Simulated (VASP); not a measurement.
# YNi5: cell size against the level of theory, part 2 of 3

Which functional gives the lattice of YNi5 as experiment finds it, and is a dearer one worth its cost? The start is a cell from a database of measured crystal structures.

VASP 6.6.1, plane waves and PAW; the level of theory is named at each step.

Still holding for the runs below: The k-mesh is coarse for a metal.

So far. Step 2 (Relaxation with PBEsol): It ends with forces that vanish by symmetry and a pressure of 0.06 GPa. The volume lies -4.2 % from that of the database's start, which holds the thermal and zero-point expansion of its experiment. The conventional cell has a = 4.818 and c = 3.883 Å. The moments are lost on the way, which shrinks a magnet's cell; a magnetic solution may have been missed.

## (3) Relaxation with LDA

This step: LDA, spin-polarised from a ferromagnetic start; plane waves and PAW (Y_sv, Ni) (VASP 6.6.1).

LDA, the lowest rung, knows the local density alone.

Contents of INCAR:

```
SYSTEM = YNi5
PREC = Accurate
ENCUT = 520
EDIFF = 1E-06
NELM = 100
ISMEAR = -1
SIGMA = 0.05
LREAL = .FALSE.
ALGO = Normal
GGA = CA
NBANDS = 43
ISPIN = 2
MAGMOM = 0 1 1 1 1 1
LASPH = .TRUE.
LMAXMIX = 4
LORBIT = 11
LWAVE = .FALSE.
LCHARG = .FALSE.
KPAR = 2
IBRION = 2
NSW = 60
ISIF = 3
EDIFFG = -0.01
```

Contents of POSCAR:

```
YNi5
1.0
    4.8670000000      0.0000000000      0.0000000000
   -2.4335000000      4.2149456402      0.0000000000
    0.0000000000      0.0000000000      3.9730000000
Y Ni
1 5
Direct
    0.0000000000      0.0000000000      0.0000000000
    0.3333333333      0.6666666667      0.0000000000
    0.6666666667      0.3333333333      0.0000000000
    0.5000000000      0.0000000000      0.5000000000
    0.5000000000      0.5000000000      0.5000000000
    0.0000000000      0.5000000000      0.5000000000
```

Contents of KPOINTS:

```
Automatic mesh
0
Gamma
5 5 6
0 0 0
```

PAW data sets: Y_sv and Ni (PBE family, release 64).

Run with:

```bash
mpirun -np 2 vasp_std
```

The log of the run:

```text
[banner, memory and clock lines left out]
running    2 mpi-ranks, on    1 nodes
 distrk:  each k-point on    1 cores,    2 groups
 distr:  one band on    1 cores,    1 groups

 POSCAR found type information on POSCAR Y Ni
 POSCAR found :  2 types and       6 ions
 [... a notice as in an earlier step ...]

 LDA part: xc-table for (Slater(with rela. corr.)+CA(PZ))
 , standard interpolation
 POSCAR, INCAR and KPOINTS ok, starting setup
 FFT: planning ... GRIDC
 FFT: planning ... GRID_SOFT
 FFT: planning ... GRID
 WAVECAR not read
 entering main loop
       N       E                     dE             d eps       ncg     rms          rms(c)
DAV:   1     0.464690020765E+03    0.46469E+03   -0.27281E+04  3440   0.189E+03
DAV:   2    -0.763943210054E+01   -0.47233E+03   -0.45002E+03  3440   0.399E+02
DAV:   3    -0.471870870375E+02   -0.39548E+02   -0.36436E+02  3787   0.137E+02
DAV:   4    -0.488626528510E+02   -0.16756E+01   -0.16580E+01  5073   0.239E+01
DAV:   5    -0.488987807943E+02   -0.36128E-01   -0.36091E-01  4483   0.297E+00    0.522E+01
DAV:   6    -0.541812978664E+02   -0.52825E+01   -0.92087E+01  3923   0.128E+02    0.341E+01
DAV:   7    -0.440976904440E+02    0.10084E+02   -0.44357E+01  4121   0.109E+02    0.221E+01
DAV:   8    -0.435207382635E+02    0.57695E+00   -0.11754E+01  4557   0.774E+01    0.229E+01
DAV:   9    -0.419445822910E+02    0.15762E+01   -0.92554E+00  4872   0.430E+01    0.120E+01
DAV:  10    -0.418085258985E+02    0.13606E+00   -0.14605E+00  4570   0.176E+01    0.479E+00
DAV:  11    -0.418227229557E+02   -0.14197E-01   -0.29711E-01  4062   0.634E+00    0.175E+00
DAV:  12    -0.418195472700E+02    0.31757E-02   -0.23404E-02  4465   0.201E+00    0.652E-01
DAV:  13    -0.418202949595E+02   -0.74769E-03   -0.60913E-03  5452   0.138E+00    0.564E-01
DAV:  14    -0.418195024291E+02    0.79253E-03   -0.12848E-03  4983   0.571E-01    0.280E-01
DAV:  15    -0.418191294404E+02    0.37299E-03   -0.72531E-04  5671   0.533E-01    0.113E-01
DAV:  16    -0.418191513459E+02   -0.21905E-04   -0.18876E-04  4177   0.102E-01    0.101E-01
DAV:  17    -0.418191910332E+02   -0.39687E-04   -0.31807E-05  4523   0.742E-02    0.825E-02
DAV:  18    -0.418192203974E+02   -0.29364E-04   -0.16947E-05  4296   0.399E-02    0.822E-02
DAV:  19    -0.418191587996E+02    0.61598E-04   -0.44305E-05  3962   0.828E-02    0.793E-02
DAV:  20    -0.418190674782E+02    0.91321E-04   -0.13171E-04  4020   0.129E-01    0.652E-02
DAV:  21    -0.418189335827E+02    0.13390E-03   -0.81920E-04  4033   0.327E-01    0.264E-02
DAV:  22    -0.418189409064E+02   -0.73237E-05   -0.15394E-04  4550   0.972E-02    0.303E-02
DAV:  23    -0.418189410870E+02   -0.18062E-06   -0.36049E-05  4069   0.650E-02    0.233E-02
DAV:  24    -0.418189410528E+02    0.34269E-07   -0.14495E-06  1913   0.150E-02
   1 F= -.41818941E+02 E0= -.41781752E+02  d E =-.418189E+02  mag=    -0.0009
 curvature:   0.00 expect dE= 0.000E+00 dE for cont linesearch  0.000E+00
 trial: gam= 0.00000 g(F)=  0.841E-46 g(S)=  0.901E+00 ort = 0.000E+00 (trialstep = 0.100E+01)
 search vector abs. value=  0.901E+00
 bond charge predicted
       N       E                     dE             d eps       ncg     rms          rms(c)
DAV:   1    -0.692487034429E+02   -0.27430E+02   -0.26849E+02  4212   0.155E+02    0.600E+01
DAV:   2    -0.729647739116E+02   -0.37161E+01   -0.26236E+02  3972   0.219E+02    0.593E+01
DAV:   3    -0.428520262697E+02    0.30113E+02   -0.10341E+02  3914   0.108E+02    0.172E+01
DAV:   4    -0.430064149924E+02   -0.15439E+00   -0.11198E+01  4904   0.544E+01    0.124E+01
DAV:   5    -0.423337041107E+02    0.67271E+00   -0.71541E+00  4590   0.497E+01    0.968E+00
DAV:   6    -0.418328414573E+02    0.50086E+00   -0.12266E+00  5818   0.199E+01    0.648E+00
DAV:   7    -0.418242128734E+02    0.86286E-02   -0.39541E-01  6244   0.839E+00    0.267E+00
DAV:   8    -0.417990741559E+02    0.25139E-01   -0.12028E-01  5352   0.647E+00    0.149E+00
DAV:   9    -0.417998897735E+02   -0.81562E-03   -0.31239E-02  5224   0.120E+00    0.488E-01
DAV:  10    -0.418010227161E+02   -0.11329E-02   -0.35369E-03  4092   0.561E-01    0.415E-01
DAV:  11    -0.418003319371E+02    0.69078E-03   -0.20277E-03  4712   0.948E-01    0.117E-01
DAV:  12    -0.418003254062E+02    0.65308E-05   -0.21332E-04  4096   0.105E-01    0.116E-01
DAV:  13    -0.418003139810E+02    0.11425E-04   -0.66105E-05  4668   0.905E-02    0.287E-02
DAV:  14    -0.418003099932E+02    0.39878E-05   -0.75799E-06  4149   0.591E-02    0.701E-03
DAV:  15    -0.418003098567E+02    0.13645E-06   -0.13182E-06  2124   0.106E-02
   2 F= -.41800310E+02 E0= -.41768670E+02  d E =0.186312E-01  mag=    -0.0000
[...]
3 F= -.42060916E+02 E0= -.42026742E+02  d E =-.241975E+00  mag=    -0.0000
[...]
4 F= -.42060962E+02 E0= -.42026842E+02  d E =-.242021E+00  mag=    -0.0000
[...]
5 F= -.42061984E+02 E0= -.42027956E+02  d E =-.102221E-02  mag=    -0.0000
 trial-energy change:   -0.001022  1 .order   -0.001024   -0.001638   -0.000410
 step:   1.2049(harm=  1.2049)  dis= 0.00000  next Energy=   -42.062054 (dE=-0.109E-02)
 bond charge predicted
       N       E                     dE             d eps       ncg     rms          rms(c)
DAV:   1    -0.420626186432E+02   -0.63414E-03   -0.16888E-02  3590   0.735E-01    0.223E-01
DAV:   2    -0.420625725271E+02    0.46116E-04   -0.24393E-03  4132   0.762E-01    0.224E-01
DAV:   3    -0.420623652136E+02    0.20731E-03   -0.20875E-03  4046   0.107E+00    0.183E-01
DAV:   4    -0.420621491846E+02    0.21603E-03   -0.82669E-04  3992   0.668E-01    0.868E-02
DAV:   5    -0.420620670031E+02    0.82181E-04   -0.15988E-04  5040   0.200E-01    0.218E-02
DAV:   6    -0.420620652182E+02    0.17850E-05   -0.24377E-05  3812   0.519E-02    0.989E-03
DAV:   7    -0.420620651884E+02    0.29741E-07   -0.15741E-06  2246   0.116E-02
   6 F= -.42062065E+02 E0= -.42028065E+02  d E =-.110356E-02  mag=    -0.0000
 curvature:  -0.61 expect dE=-0.283E-05 dE for cont linesearch -0.722E-06
 trial: gam=-0.03469 g(F)=  0.363E-48 g(S)=  0.460E-05 ort = 0.466E-04 (trialstep = 0.964E+00)
 search vector abs. value=  0.359E-05
 reached required accuracy - stopping structural energy minimisation
```

Elapsed: 3.2 min, on 2 MPI ranks of AMD EPYC 9R45, shared host; peak memory 0.48 GiB.

From OUTCAR (step 3):

```text
The static configuration has the point symmetry D_6h.

 Found     20 irreducible k-points:

   NELECT =      61.0000    total number of electrons

 E-fermi :   7.8248

 spin component 1
 k-point     1 :       0.0000    0.0000    0.0000
  band No.  band energies     occupation
    ...
     23       6.9033      1.00000
     24       6.9033      1.00000
     25       6.9688      1.00000
     26       7.1742      1.00000
     27       7.1742      1.00000
     28       7.9960      0.03155
     29       7.9960      0.03155
     30       8.0465      0.01174
     31       9.2337      0.00000
     32       9.4216      0.00000
    ...

 k-point     2 :       0.2000    0.0000    0.0000
  band No.  band energies     occupation
    ...
     25       6.9464      1.00000
     26       7.1117      1.00000
     27       7.1524      1.00000
     28       7.3749      0.99988
     29       7.6342      0.97838
     30       7.8478      0.38679
     31       7.9951      0.03209
     32       9.0779      0.00000
     33       9.4072      0.00000
     34       9.7335      0.00000
    ...

 k-point     3 :       0.4000    0.0000    0.0000
  band No.  band energies     occupation
    ...
     26       6.8813      1.00000
     27       7.0168      1.00000
     28       7.0750      1.00000
     29       7.0892      1.00000
     30       7.2684      0.99999
     31       7.9941      0.03276
     32       8.2913      0.00009
     33       9.6147      0.00000
     34      10.0057      0.00000
     35      10.8062      0.00000
    ...

 k-point     4 :       0.2000    0.2000    0.0000
  band No.  band energies     occupation
    ...
     26       7.0054      1.00000
     27       7.0061      1.00000
     28       7.0306      1.00000
     29       7.1899      1.00000
     30       7.5655      0.99443
     31       7.9921      0.03405
     32       8.0193      0.02002
     33       9.7004      0.00000
     34      10.0517      0.00000
     35      10.9984      0.00000
    ...

  Total        0.0167165      0.0167165      0.0037029      0.0000000     -0.0000000      0.0000000
  in kB        0.3545932      0.3545932      0.0785465      0.0000000     -0.0000000      0.0000000
  external PRESSURE =       0.2625776 kB  Pullay stress =       0.0000000 kB

  energy-cutoff  :      520.00
  volume of cell :       75.53
      direct lattice vectors                 reciprocal lattice vectors
     4.764563768  0.000000000  0.000000000     0.209882803  0.121175893 -0.000000000
    -2.382281884  4.126233261 -0.000000000     0.000000000  0.242351786 -0.000000000
     0.000000000  0.000000000  3.841917170     0.000000000  0.000000000  0.260286715

 POSITION                                       TOTAL-FORCE (eV/Angst)
 -----------------------------------------------------------------------------------
      0.00000      0.00000     -0.00000        -0.000000     -0.000000      0.000000
     -0.00000      2.75082     -0.00000         0.000000      0.000000      0.000000
      2.38228      1.37541     -0.00000        -0.000000     -0.000000     -0.000000
      2.38228      0.00000      1.92096        -0.000000     -0.000000      0.000000
      1.19114      2.06312      1.92096        -0.000000      0.000000      0.000000
     -1.19114      2.06312      1.92096        -0.000000     -0.000000      0.000000
 -----------------------------------------------------------------------------------
    total drift:                                0.000000      0.000000      0.000000

  FREE ENERGIE OF THE ION-ELECTRON SYSTEM (eV)
  ---------------------------------------------------
  free  energy   TOTEN  =       -42.0620651884 eV

  energy  without entropy=      -41.9940653435  energy(sigma->0) =      -42.02806527

 total charge
# of ion       s       p       d       f       tot
--------------------------------------------------
    1        2.234   6.462   1.106   0.069   9.870
    2        0.573   0.512   8.426   0.000   9.511
    3        0.573   0.512   8.426   0.000   9.511
    4        0.572   0.537   8.379   0.000   9.489
    5        0.572   0.537   8.379   0.000   9.489
    6        0.572   0.537   8.379   0.000   9.489
--------------------------------------------------
tot          5.097   9.097  43.097   0.069  57.360

 magnetization (x)
# of ion       s       p       d       f       tot
--------------------------------------------------
    1        0.000   0.000   0.000   0.000   0.000
    2        0.000   0.000  -0.000   0.000  -0.000
    3        0.000   0.000  -0.000   0.000  -0.000
    4        0.000   0.000  -0.000   0.000  -0.000
    5        0.000   0.000  -0.000   0.000  -0.000
    6        0.000   0.000  -0.000   0.000  -0.000
--------------------------------------------------
tot          0.000   0.000  -0.000   0.000  -0.000

[... 8 parts as in an earlier step ...]

[... 6 further parts left out ...]
```

CONTCAR:

```
YNi5
   1.00000000000000
     4.7645637675632777    0.0000000000000000    0.0000000000000000
    -2.3822818837816389    4.1262332606430290   -0.0000000000000000
     0.0000000000000000    0.0000000000000000    3.8419171703929460
  Y               Ni
     1     5
Direct
     0.0000000000000000    0.0000000000000000    0.0000000000000000
     0.3333333332999970    0.6666666667000030    0.0000000000000000
     0.6666666667000030    0.3333333332999970    0.0000000000000000
     0.5000000000000000    0.0000000000000000    0.5000000000000000
     0.5000000000000000    0.5000000000000000    0.5000000000000000
     0.0000000000000000    0.5000000000000000    0.5000000000000000
```

The PAW data sets were made with PBE, though LDA sets exist; this is a small mismatch.

Relaxation path:

| step | energy less that of the first step (eV) | largest force (eV/Å) | pressure (GPa) | volume (Å³) |
| --- | --- | --- | --- | --- |
| 1 | 0.0000 | 0.0000 | -11.93 | 81.50 |
| 2 | 0.0186 | 0.0000 | 16.53 | 70.14 |
| 3 | -0.2420 | 0.0000 | -0.05 | 75.60 |
| 4 | -0.2420 | 0.0000 | 0.26 | 75.49 |
| 5 | -0.2430 | 0.0000 | 0.06 | 75.52 |
| 6 | -0.2431 | 0.0000 | 0.03 | 75.53 |

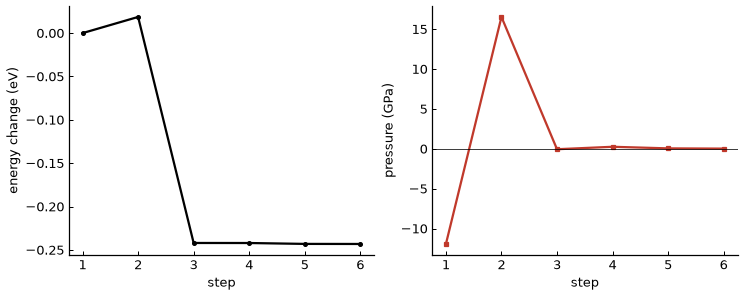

Energy and pressure along the relaxation.

| conventional cell, symmetrised | before | after | change |
| --- | --- | --- | --- |
| a (Å) | 4.867 | 4.765 | -2.1 % |
| b (Å) | 4.867 | 4.765 | -2.1 % |
| c (Å) | 3.973 | 3.842 | -3.3 % |
| volume (Å³/atom) | 13.58 | 12.59 | -7.3 % |

Final coordinates:

```
Y Ni
1.0
     4.76456    0.00000    0.00000
    -2.38228    4.12623    0.00000
     0.00000    0.00000    3.84192
Y Ni
1 5
Direct
  0.00000 0.00000 0.00000
  0.33333 0.66667 0.00000
  0.66667 0.33333 0.00000
  0.50000 0.00000 0.50000
  0.50000 0.50000 0.50000
  0.00000 0.50000 0.50000
```

Numbers from this step:

* free energy (TOTEN): -42.06 eV
* energy at zero smearing: -42.03 eV
* Fermi energy: 7.825 eV
* pressure: 0.02626 GPa
* SCF cycles over all ionic steps: 76

It ends at 12.59 Å³/atom, -7.3 % from the start, with 0.03 GPa left. The conventional cell has a = 4.765 and c = 3.842 Å. The moments are lost on the way, which shrinks a magnet's cell; a magnetic solution may have been missed.

## (4) Relaxation with PBE

This step: PBE, spin-polarised from a ferromagnetic start; plane waves and PAW (Y_sv, Ni) (VASP 6.6.1).

PBE, the usual starting point, adds the gradient of the density.

Edit INCAR of step 3 so:

```diff
@@ -9,3 +9,3 @@
 ALGO = Normal
-GGA = CA
+GGA = PE
 NBANDS = 43
```

POSCAR is that of step 3.

KPOINTS is that of step 3.

Run with:

```bash
mpirun -np 2 vasp_std
```

The log of the run:

```text
[banner, memory and clock lines left out]
running    2 mpi-ranks, on    1 nodes
[...]
LDA part: xc-table for (Slater+PW92), standard interpolation
 POSCAR, INCAR and KPOINTS ok, starting setup
[...]
entering main loop
       N       E                     dE             d eps       ncg     rms          rms(c)
DAV:   1     0.468986720431E+03    0.46899E+03   -0.27367E+04  3440   0.189E+03
DAV:   2    -0.828233718691E+00   -0.46981E+03   -0.44760E+03  3440   0.400E+02
DAV:   3    -0.396111451728E+02   -0.38783E+02   -0.35798E+02  3796   0.136E+02
DAV:   4    -0.412548374481E+02   -0.16437E+01   -0.16266E+01  5103   0.236E+01
[...]
DAV:  24    -0.357728926309E+02   -0.11340E-04   -0.10211E-05  3710   0.383E-02    0.158E-02
DAV:  25    -0.357728949196E+02   -0.22887E-05   -0.91103E-06  3742   0.332E-02    0.531E-03
DAV:  26    -0.357728951876E+02   -0.26802E-06   -0.18942E-06  2005   0.180E-02
   1 F= -.35772895E+02 E0= -.35747475E+02  d E =-.357729E+02  mag=     1.5350
[...]
5 F= -.35777056E+02 E0= -.35751419E+02  d E =-.748585E-03  mag=     1.5338
   6 F= -.35777093E+02 E0= -.35751492E+02  d E =-.785293E-03  mag=     1.5365
   7 F= -.35777086E+02 E0= -.35751495E+02  d E =-.778710E-03  mag=     1.5370
   8 F= -.35777109E+02 E0= -.35751467E+02  d E =-.222921E-04  mag=     1.5381
   9 F= -.35776969E+02 E0= -.35751285E+02  d E =0.117758E-03  mag=     1.5387
  10 F= -.35777076E+02 E0= -.35751413E+02  d E =0.997030E-05  mag=     1.5383
  11 F= -.35777103E+02 E0= -.35751450E+02  d E =-.161554E-04  mag=     1.5382
  12 F= -.35777107E+02 E0= -.35751453E+02  d E =-.202907E-04  mag=     1.5381
  13 F= -.35777129E+02 E0= -.35751488E+02  d E =-.224229E-04  mag=     1.5362
  14 F= -.35776586E+02 E0= -.35750999E+02  d E =0.520511E-03  mag=     1.5301
  15 F= -.35777082E+02 E0= -.35751458E+02  d E =0.250449E-04  mag=     1.5347
  16 F= -.35777112E+02 E0= -.35751487E+02  d E =-.513018E-05  mag=     1.5354
  17 F= -.35777122E+02 E0= -.35751494E+02  d E =-.154487E-04  mag=     1.5358
  18 F= -.35777126E+02 E0= -.35751502E+02  d E =-.192261E-04  mag=     1.5359
  19 F= -.35777127E+02 E0= -.35751499E+02  d E =-.207066E-04  mag=     1.5360
  20 F= -.35777128E+02 E0= -.35751498E+02  d E =-.213581E-04  mag=     1.5361
[...]
reached required accuracy - stopping structural energy minimisation
```

The job ended after 7.7 min (2 MPI ranks; peak memory 0.54 GiB; 15 min of CPU time).

From OUTCAR (step 4):

```text
  Total        0.0465522      0.0465522      0.0588189      0.0000000      0.0000000      0.0000000
  in kB        0.9106894      0.9106894      1.1506602      0.0000000      0.0000000      0.0000000
  external PRESSURE =       0.9906797 kB  Pullay stress =       0.0000000 kB

 POSITION                                       TOTAL-FORCE (eV/Angst)
 -----------------------------------------------------------------------------------
      0.00000      0.00000      0.00000         0.000000      0.000000     -0.000000
     -0.00000      2.82452      0.00000        -0.000000      0.000000      0.000000
      2.44610      1.41226      0.00000         0.000000     -0.000000     -0.000000
      2.44610     -0.00000      1.97565         0.000000      0.000000     -0.000000
      1.22305      2.11839      1.97565         0.000000     -0.000000     -0.000000
     -1.22305      2.11839      1.97565         0.000000      0.000000     -0.000000
 -----------------------------------------------------------------------------------
    total drift:                                0.000000      0.000000      0.000000

  FREE ENERGIE OF THE ION-ELECTRON SYSTEM (eV)
  ---------------------------------------------------
  free  energy   TOTEN  =       -35.7771281173 eV

  energy  without entropy=      -35.7258680840  energy(sigma->0) =      -35.75149810

 magnetization (x)
# of ion       s       p       d       f       tot
--------------------------------------------------
    1       -0.002  -0.019  -0.052  -0.002  -0.074
    2       -0.001  -0.013   0.293   0.000   0.279
    3       -0.001  -0.013   0.293   0.000   0.279
    4       -0.002  -0.010   0.384   0.000   0.372
    5       -0.002  -0.010   0.384   0.000   0.372
    6       -0.002  -0.010   0.384   0.000   0.372
--------------------------------------------------
tot         -0.008  -0.076   1.684  -0.002   1.598

[... 2 parts as in an earlier step ...]

[... 2 further parts left out ...]
[key lines of the parts left out:]
E-fermi :   7.3102
```

The magnetic state follows from one typed start and may not be the lowest.

Step by step:

| step | energy less that of the first step (eV) | largest force (eV/Å) | pressure (GPa) | volume (Å³) |
| --- | --- | --- | --- | --- |
| 1 | 0.0000 | 0.0000 | 0.74 | 81.50 |
| 2 | -0.0034 | 0.0000 | -0.56 | 82.24 |
| 3 | -0.0035 | 0.0000 | -0.65 | 82.15 |
| 4 | -0.0034 | 0.0000 | -0.43 | 82.06 |
| 5 | -0.0042 | 0.0000 | 0.27 | 81.82 |
| 6 | -0.0042 | 0.0000 | 0.22 | 81.87 |
| 7 | -0.0042 | 0.0000 | 0.18 | 81.88 |
| 8 | -0.0042 | 0.0000 | 0.18 | 81.99 |
| 9 | -0.0041 | 0.0000 | -0.02 | 82.05 |
| 10 | -0.0042 | 0.0000 | -0.23 | 82.01 |
| 11 | -0.0042 | 0.0000 | -0.15 | 81.99 |
| 12 | -0.0042 | 0.0000 | -0.10 | 81.99 |
| 13 | -0.0042 | 0.0000 | -0.16 | 81.90 |
| 14 | -0.0037 | 0.0000 | 0.54 | 81.64 |
| 15 | -0.0042 | 0.0000 | 0.18 | 81.84 |
| 16 | -0.0042 | 0.0000 | 0.20 | 81.87 |
| 17 | -0.0042 | 0.0000 | 0.14 | 81.89 |
| 18 | -0.0042 | 0.0000 | 0.12 | 81.89 |
| 19 | -0.0042 | 0.0000 | 0.12 | 81.90 |
| 20 | -0.0042 | 0.0000 | 0.10 | 81.90 |

| conventional cell, symmetrised | before | after | change |
| --- | --- | --- | --- |
| a (Å) | 4.867 | 4.892 | +0.5 % |
| b (Å) | 4.867 | 4.892 | +0.5 % |
| c (Å) | 3.973 | 3.951 | -0.5 % |
| volume (Å³/atom) | 13.58 | 13.65 | +0.5 % |

Final coordinates:

```xyz
6
Lattice="4.8922 0.0000 0.0000 -2.4461 4.2368 0.0000 0.0000 0.0000 3.9513" Properties=species:S:1:pos:R:3 pbc="T T T"
Y     0.0000    0.0000    0.0000
Ni    0.0000    2.8245    0.0000
Ni    2.4461    1.4123    0.0000
Ni    2.4461    0.0000    1.9756
Ni    1.2231    2.1184    1.9756
Ni   -1.2231    2.1184    1.9756
```

Spin moment in the PAW sphere by atom:

| atom | spin moment in the PAW sphere (μB) |
| --- | --- |
| Y1 | -0.074 |
| Ni2 | 0.279 |
| Ni3 | 0.279 |
| Ni4 | 0.372 |
| Ni5 | 0.372 |
| Ni6 | 0.372 |

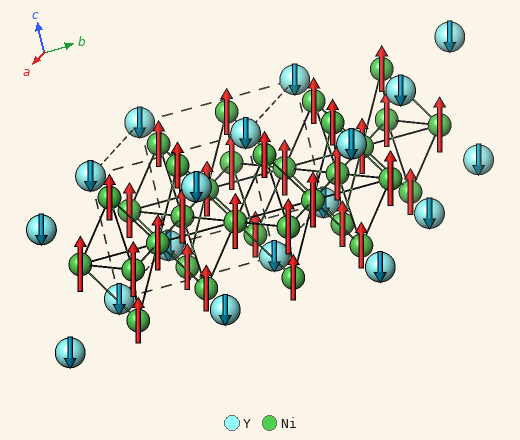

Spin moment in the PAW sphere as arrows, the longest 0.372 μB. Up and down stand for the sign. Arrows give size and sign along the axis of quantisation, drawn up and down the page. Each arrow also spans its atom, so small moments look longer than they are. The two directions have two colours. 2×2×1 cells are drawn. Some periodic images of atoms are drawn too.

It ends at 13.65 Å³/atom, +0.5 % from the start, with 0.10 GPa left. The conventional cell has a = 4.892 and c = 3.951 Å. The largest moment is 0.37 μB.

[end of part 2 of 3]

[Lines on the potential files, build, host, timing and source positions are cut from VASP's logs without a mark.]

[Logs are printed without paths, hosts, clocks, repeated set-up lines and the standing remarks that a program may print on its own settings, such as how far it seeks lower states.]

[Hosts, paths, dates, database ids (printed as entryN), source tags and the programs' standing remarks are cut or masked in the printed files.]

[A measured line is paired with the nearest computed mode of its activity, which favours agreement.]

[In band tables of VASP the shares of atoms and orbitals are scaled to a sum of 1 inside the atoms' spheres.]
